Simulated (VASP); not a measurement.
# Electronic density of states of NiO

NiO (space group Fm3̄m, No. 225), a = 4.165 Å. A PBE+U-D3(BJ) calculation with U = 5 eV on Ni d in VASP (14 × 14 × 14 k-points). The cell was relaxed with PBE+U-D3(BJ). Zero is the top of the valence band.

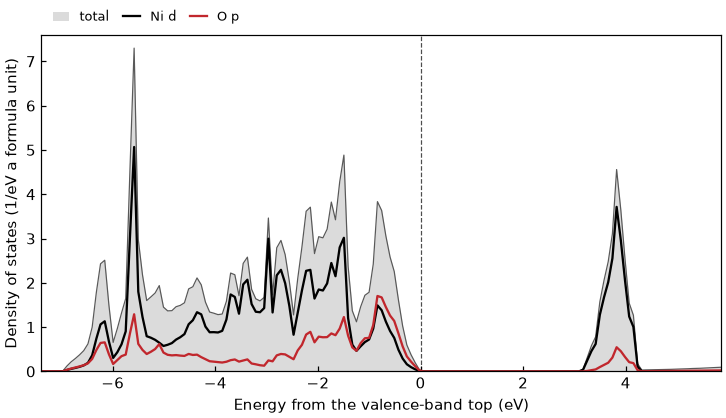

Between 0 and 3.15 eV the mesh has no states: that is the gap. From about −6.9 eV up to zero the filled states follow one another without a break and hold 14 electrons a formula unit; taken together they are mostly Ni d (about 60 %), then O p (25 %). The uppermost eV alone is a mix of O p (50 %) and Ni d (35 %). The run's other 2 electrons a formula unit lie deeper. In the first eV above the gap the states are mostly Ni d (about 80 %). How well PBE+U does for the gap depends on U; it often stays below the measured one. The moments, up to 1.7 μB an atom, cancel, and both spins have the same total. The cell that ran holds 4 atoms. The curves by orbital and the shares of the total count only what lies inside spheres round the atoms; the rest lies between them. NiO is reported in other crystal structures too.

Run time: 83 s on 4 MPI ranks of Intel Xeon 6975P-C (Granite Rapids), shared host (VASP, SCF and DOS, PBE+U+D3(BJ), spin-polarised, NiO, 4 atoms, k-mesh 14×14×14, cutoff 520 eV).
